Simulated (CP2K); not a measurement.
# PBE0/TZV2P-MOLOPT-PBE0-GTH (core potential) run of CH3N (methanimine)

Aim: the energy change on altering one bond length of CH3N (methanimine) at PBE0/TZV2P-MOLOPT-PBE0-GTH (core potential), from 2 runs. 

The calculation is run with CP2K 2026.2.

2 further runs of the same task are left out: 1 that didn't finish, 1 set aside as unsound or not needed.

**Measured values to compare with.**

From NIST CCCBDB, for the gas: dipole moment 2 D.

How close the calculation comes is told below.

## Step 1: Starting point

CH3N has 5 atoms, charge 0, and is taken as a singlet. SMILES: `C=N`. Geometry: relaxed at PBE0-D4/def2-TZVP.

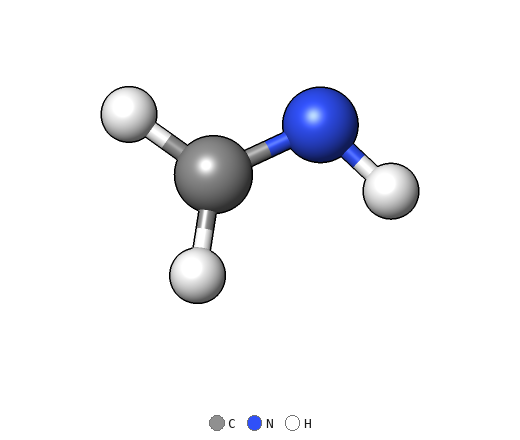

Viewed from a chosen angle; carbon grey, nitrogen blue, hydrogen white.

## Step 2: The energy at PBE0/TZV2P-MOLOPT-PBE0-GTH (core potential)

molecule.xyz reads:

```xyz
5

C     -0.037200    -0.386500     0.038000
N      0.623200     0.654300    -0.225900
H     -1.090200    -0.400600     0.342700
H      0.457500    -1.356900    -0.036200
H      0.046700     1.489800    -0.118600
```

job.inp reads:

```
&FORCE_EVAL
  METHOD QS
  &DFT
    BASIS_SET_FILE_NAME BASIS_MOLOPT_UZH
    BASIS_SET_FILE_NAME BASIS_ADMM_UZH
    POTENTIAL_FILE_NAME POTENTIAL_UZH
    &QS
      METHOD GPW
      EPS_DEFAULT 1.0E-10
    &END QS
    &MGRID
      CUTOFF 400
      REL_CUTOFF 50
      NGRIDS 4
    &END MGRID
    &POISSON
      PERIODIC NONE
      POISSON_SOLVER MULTIPOLE
    &END POISSON
    # SCF settings
    &SCF
      SCF_GUESS ATOMIC
      EPS_SCF 1.0E-06
      MAX_SCF 30
      &OT
        MINIMIZER DIIS
        PRECONDITIONER FULL_ALL
      &END OT
      &OUTER_SCF
        EPS_SCF 1.0E-06
        MAX_SCF 8
      &END OUTER_SCF
    &END SCF
    # functional
    &XC
      &XC_FUNCTIONAL
        &PBE
          SCALE_X 0.75
          SCALE_C 1.0
        &END PBE
      &END XC_FUNCTIONAL
      # exact exchange
      &HF
        FRACTION 0.25
        &SCREENING
          EPS_SCHWARZ 1.0E-09
        &END SCREENING
        &MEMORY
          MAX_MEMORY 1050
        &END MEMORY
      &END HF
    &END XC
    &AUXILIARY_DENSITY_MATRIX_METHOD
      ADMM_TYPE ADMMS
      EXCH_CORRECTION_FUNC PBEX
    &END AUXILIARY_DENSITY_MATRIX_METHOD
    # extra output
    &PRINT
      &MOMENTS
        PERIODIC F
        REFERENCE COM
        MAX_MOMENT 1
      &END MOMENTS
      &MO_CUBES
        NLUMO 1
        NHOMO -1
        WRITE_CUBE F
      &END MO_CUBES
      &HIRSHFELD OFF
      &END HIRSHFELD
    &END PRINT
  &END DFT
  # structure
  &SUBSYS
    # vacuum box
    &CELL
      ABC 8.7 9.8 7.6
      PERIODIC NONE
    &END CELL
    &TOPOLOGY
      COORD_FILE_NAME molecule.xyz
      COORD_FILE_FORMAT XYZ
      &CENTER_COORDINATES
      &END CENTER_COORDINATES
    &END TOPOLOGY
    &KIND C
      BASIS_SET ORB TZV2P-MOLOPT-PBE0-GTH-q4
      BASIS_SET AUX_FIT admm-tzp-q4
      POTENTIAL GTH-PBE0-q4
    &END KIND
    &KIND N
      BASIS_SET ORB TZV2P-MOLOPT-PBE0-GTH-q5
      BASIS_SET AUX_FIT admm-tzp-q5
      POTENTIAL GTH-PBE0-q5
    &END KIND
    &KIND H
      BASIS_SET ORB TZV2P-MOLOPT-PBE0-GTH-q1
      BASIS_SET AUX_FIT admm-tzp-q1
      POTENTIAL GTH-PBE0-q1
    &END KIND
  &END SUBSYS
&END FORCE_EVAL

&GLOBAL
  PROJECT job
  RUN_TYPE ENERGY
  PRINT_LEVEL MEDIUM
&END GLOBAL
```

Started as:

```sh
$ OMP_NUM_THREADS=1 cp2k.psmp -i job.inp -o job.out
```

The program printed:

```text
CP2K| version string:                                       CP2K version 2026.2
[...]
 GLOBAL| Method name                                                        CP2K
[...]
 GLOBAL| Run type                                                         ENERGY
[...]
 DFT| Spin restricted Kohn-Sham (RKS) calculation                            RKS
 DFT| Multiplicity                                                             1
[...]
 DFT| Charge                                                                   0
[...]
 FUNCTIONAL| PBE:
 QS| Method:                                                                 GPW
[...]
 QS| Density cutoff [a.u.]:                                                200.0
[...]
 QS| Relative density cutoff [a.u.]:                                        25.0
[...]
                             - Atoms:                                          5
[...]
                             - Spherical basis functions:                    100
[...]
 Number of electrons:                                                         12
[...]
     1 OT DIIS     0.15E+00    1.8     0.21890852       -15.8063625007 -1.58E+01
[...]
    20 OT DIIS     0.15E+00    1.2     0.00000050       -17.3766209188 -2.79E-11
  *** SCF run converged in    20 steps ***
[...]
  Overlap energy of the core charge distribution:               0.00000135283268
  Self energy of the core charge distribution:                -42.31786774600262
  Core Hamiltonian energy:                                     12.85324053278362
  Hartree energy:                                              17.37765275888659
  Exchange-correlation energy:                                 -4.07210265465279
  Hartree-Fock Exchange energy:                                -1.21754516267717
  Total energy:                                               -17.37662091882968
[...]
                     Mulliken Population Analysis
 #  Atom  Element  Kind  Atomic population                           Net charge
       1     C        1          4.028717                             -0.028717
       2     N        2          5.162546                             -0.162546
       3     H        3          0.957332                              0.042668
       4     H        3          0.939102                              0.060898
       5     H        3          0.912303                              0.087697
 # Total charge                             12.000000                 -0.000000
[...]
  Dipole moment [Debye]
    X= -0.1918533E+01 Y= -0.4522734E+00 Z=  0.5898135E+00  Total=      2.0574740
[...]
 WARNING : did not converge in ot_eigensolver
 number of iterations          299  exceeded maximum
 current gradient / target gradient   1.0055541769941359E-005  /    1.0000000000000001E-005
[...]
 HOMO - LUMO gap [eV] :    7.255513
 ENERGY| Total FORCE_EVAL ( QS ) energy [hartree]            -17.376620918829676
[...]
```

Wall time 26 s (1 thread of Arm Neoverse V2, shared host); peak memory 0.66 GiB.

## Step 3: The distorted shape, same level

job.inp reads:

```
&GLOBAL
  PROJECT_NAME job
  RUN_TYPE ENERGY
  PRINT_LEVEL MEDIUM
&END GLOBAL

&FORCE_EVAL
  METHOD Quickstep
  &DFT
    BASIS_SET_FILE_NAME BASIS_MOLOPT_UZH
    BASIS_SET_FILE_NAME BASIS_ADMM_UZH
    POTENTIAL_FILE_NAME POTENTIAL_UZH
    CHARGE 0
    MULTIPLICITY 1
    # Quickstep
    &QS
      METHOD GPW
      EPS_DEFAULT 1.0E-10
    &END QS
    # plane-wave cutoff in Ry
    &MGRID
      CUTOFF 400
      REL_CUTOFF 50
      NGRIDS 4
    &END MGRID
    &POISSON
      PERIODIC NONE
      POISSON_SOLVER MULTIPOLE
    &END POISSON
    # self-consistent field
    &SCF
      SCF_GUESS ATOMIC
      EPS_SCF 1.0E-06
      MAX_SCF 80
      ADDED_MOS 3
      &DIAGONALIZATION
        ALGORITHM STANDARD
      &END DIAGONALIZATION
      &MIXING
        METHOD DIRECT_P_MIXING
        ALPHA 0.4
      &END MIXING
    &END SCF
    # exchange and correlation
    &XC
      &XC_FUNCTIONAL
        &PBE
          SCALE_X 0.75
          SCALE_C 1.0
        &END PBE
      &END XC_FUNCTIONAL
      # exact exchange
      &HF
        FRACTION 0.25
        &SCREENING
          EPS_SCHWARZ 1.0E-09
          SCREEN_ON_INITIAL_P F
        &END SCREENING
        &INTERACTION_POTENTIAL
          POTENTIAL_TYPE COULOMB
        &END INTERACTION_POTENTIAL
        &MEMORY
          MAX_MEMORY 1050
        &END MEMORY
      &END HF
    &END XC
    &AUXILIARY_DENSITY_MATRIX_METHOD
      ADMM_TYPE ADMMS
      EXCH_CORRECTION_FUNC PBEX
    &END AUXILIARY_DENSITY_MATRIX_METHOD
    # extra output
    &PRINT
      &MOMENTS
        PERIODIC F
        REFERENCE COM
        MAX_MOMENT 1
      &END MOMENTS
      &MO ON
        ENERGIES T
        OCCUPATION_NUMBERS T
        NDIGITS 6
        &EACH
          QS_SCF 0
        &END EACH
        ADD_LAST NUMERIC
      &END MO
      &HIRSHFELD OFF
      &END HIRSHFELD
    &END PRINT
  &END DFT
  # atoms, cell and kinds
  &SUBSYS
    &CELL
      ABC [angstrom] 8.9 10.2 7.6
      PERIODIC NONE
    &END CELL
    &COORD
      C     -0.235299    -0.698706     0.117161
      N      0.623200     0.654300    -0.225900
      H     -1.288299    -0.712806     0.421861
      H      0.259401    -1.669106     0.042961
      H      0.046700     1.489800    -0.118600
    &END COORD
    &TOPOLOGY
      &CENTER_COORDINATES
      &END CENTER_COORDINATES
    &END TOPOLOGY
    &KIND C
      BASIS_SET ORB TZV2P-MOLOPT-PBE0-GTH-q4
      BASIS_SET AUX_FIT admm-tzp-q4
      POTENTIAL GTH-PBE0-q4
    &END KIND
    &KIND N
      BASIS_SET ORB TZV2P-MOLOPT-PBE0-GTH-q5
      BASIS_SET AUX_FIT admm-tzp-q5
      POTENTIAL GTH-PBE0-q5
    &END KIND
    &KIND H
      BASIS_SET ORB TZV2P-MOLOPT-PBE0-GTH-q1
      BASIS_SET AUX_FIT admm-tzp-q1
      POTENTIAL GTH-PBE0-q1
    &END KIND
  &END SUBSYS
&END FORCE_EVAL
```

Started as:

```sh
$ OMP_NUM_THREADS=1 cp2k.psmp -i job.inp -o job.out
```

The program printed:

```text
CP2K| version string:                                       CP2K version 2026.2
[...]
 GLOBAL| Method name                                                        CP2K
[...]
 GLOBAL| Run type                                                         ENERGY
[...]
 DFT| Spin restricted Kohn-Sham (RKS) calculation                            RKS
 DFT| Multiplicity                                                             1
[...]
 DFT| Charge                                                                   0
[...]
 FUNCTIONAL| PBE:
 QS| Method:                                                                 GPW
[...]
 QS| Density cutoff [a.u.]:                                                200.0
[...]
 QS| Relative density cutoff [a.u.]:                                        25.0
[...]
                             - Atoms:                                          5
[...]
                             - Spherical basis functions:                    100
[...]
 Number of electrons:                                                         12
[...]
     1 P_Mix/Diag. 0.40E+00    1.7     2.34107299       -15.4413994321 -1.54E+01
[...]
    17 DIIS/Diag.  0.59E-06    1.2     0.00000073       -17.2801418729 -7.46E-13
  *** SCF run converged in    17 steps ***
[...]
  Overlap energy of the core charge distribution:               0.00000071115135
  Self energy of the core charge distribution:                -42.31786774600262
  Core Hamiltonian energy:                                     12.18616980013426
  Hartree energy:                                              17.92447914771722
  Exchange-correlation energy:                                 -3.91592672175198
  Hartree-Fock Exchange energy:                                -1.15699706419270
  Total energy:                                               -17.28014187294447
[...]
                     Mulliken Population Analysis
 #  Atom  Element  Kind  Atomic population                           Net charge
       1     C        1          4.011271                             -0.011271
       2     N        2          5.297032                             -0.297032
       3     H        3          0.904843                              0.095157
       4     H        3          0.890057                              0.109943
       5     H        3          0.896796                              0.103204
 # Total charge                             12.000000                  0.000000
[...]
  Dipole moment [Debye]
    X= -0.2133258E+01 Y= -0.9054385E+00 Z=  0.6862492E+00  Total=      2.4169289
 ENERGY| Total FORCE_EVAL ( QS ) energy [hartree]            -17.280141872944466
[...]
```

It took 22 s on 1 thread of Arm Neoverse V2, shared host; peak memory 0.68 GiB.

## Step 4: Results

At PBE0/TZV2P-MOLOPT-PBE0-GTH (core potential):

| quantity | value |
| --- | --- |
| first shape: total energy | -17.37662 Eh |
| first shape: dipole moment | 2.06 D |
| first shape: HOMO energy | -7.73 eV |
| first shape: LUMO energy | -0.48 eV |
| first shape: HOMO–LUMO gap | 7.26 eV |
| distorted shape: total energy | -17.28014 Eh |
| distorted shape: dipole moment | 2.42 D |
| distorted shape: HOMO energy | -7.89 eV |
| distorted shape: LUMO energy | -2.54 eV |
| distorted shape: HOMO–LUMO gap | 5.35 eV |
| energy change with the C1–N2 bond stretched from 1.261 to 1.639 Å | 2.625 eV |

In words: With the C1–N2 bond stretched from 1.261 to 1.639 Å the energy rises by 2.63 eV (61 kcal/mol). Experiment gives 2.00 D for the dipole moment (NIST CCCBDB), so the computed value is 0.06 D (2.9 %) too high.
